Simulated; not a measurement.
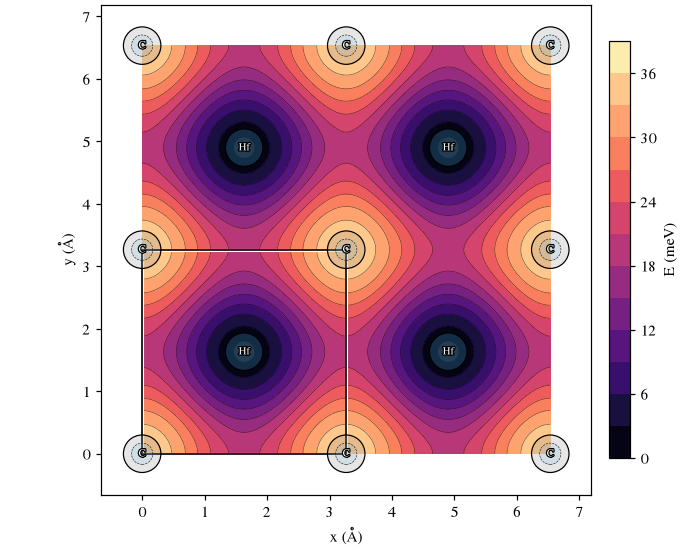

CO on a HfC(100) slab cut from the Fm-3m phase, its upper half relaxed before the scan (24 atoms of substrate and one adsorbate in a 2 × 2 cell). CO (O end down) is moved over the surface cell at a fixed height above a rigid substrate; the origin of the map has the adsorbate above C21; the height is held at 3.60 Å. Places are given modulo a cell vector. The map is drawn in real space over the plane of the surface. The scan uses a 6 × 6 grid; 10 points were computed and 26 follow by symmetry. Places are given in fractions of the 1 × 1 surface cell. Energies are in meV, from the lowest grid point. At a fixed height the lowest place need not be the adsorption site. Level of theory: DFT PBE+D3(BJ), scalar-relativistic, plane waves, PAW. Settings: cutoff 420 eV, k-mesh 4×4×1, gaussian smearing 0.1 eV, no spin polarisation.

The picture shows filled contours, labelled circles for the atoms of the top layer and small ones for the second layer, the outline of one cell of the 2 × 2 shown. Between grid points the surface is interpolated.

The lowest grid point is at the top site over a surface Hf atom, (3/6, 3/6) of the cell vectors. It is the only kind of minimum in the scanned range. The highest grid point, the top site over a surface C atom, (0/6, 0/6) of the cell vectors, lies 36.0 meV above the lowest. On the interpolated surface the easiest way out of the lowest well to its copy in the next cell or period passes a barrier of about 20 meV.

The scan is repeated with another setting: the height is held at 3.00 Å; all else is set up alike.

> What does this change do to the map?

The lowest place stays at the top site over a surface Hf atom, (3/6, 3/6) of the cell vectors. The span from the lowest to the highest grid point grows from 36.0 to 168.0 meV. The easiest pass out of the lowest well goes from about 20 to about 93 meV on the interpolated surfaces.

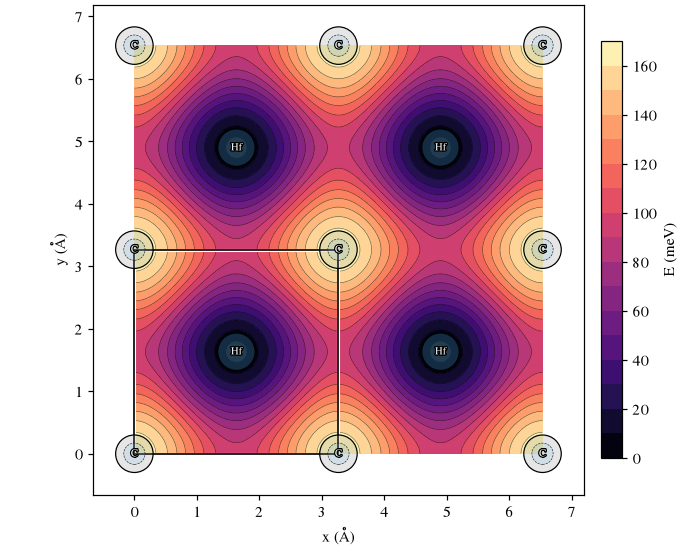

The map after the change, on a colour scale of its own. In the figure: filled contours, labelled circles for the atoms of the top layer and small ones for the second layer, the outline of one cell of the 2 × 2 shown. Between grid points the surface is interpolated.

Timing: two timed runs behind this (inputs of 26 atoms) took 17 min of wall time each, on 4 threads of Intel Xeon at 2.5 GHz (Skylake/Cascade Lake). Launch command: `dft run input.yaml --threads 4 --pin off --max-ram 12288MiB --backend cpu --events-out ev --progress --plain --runs-dir out`. The hosts were shared with other jobs. The program was a development build.
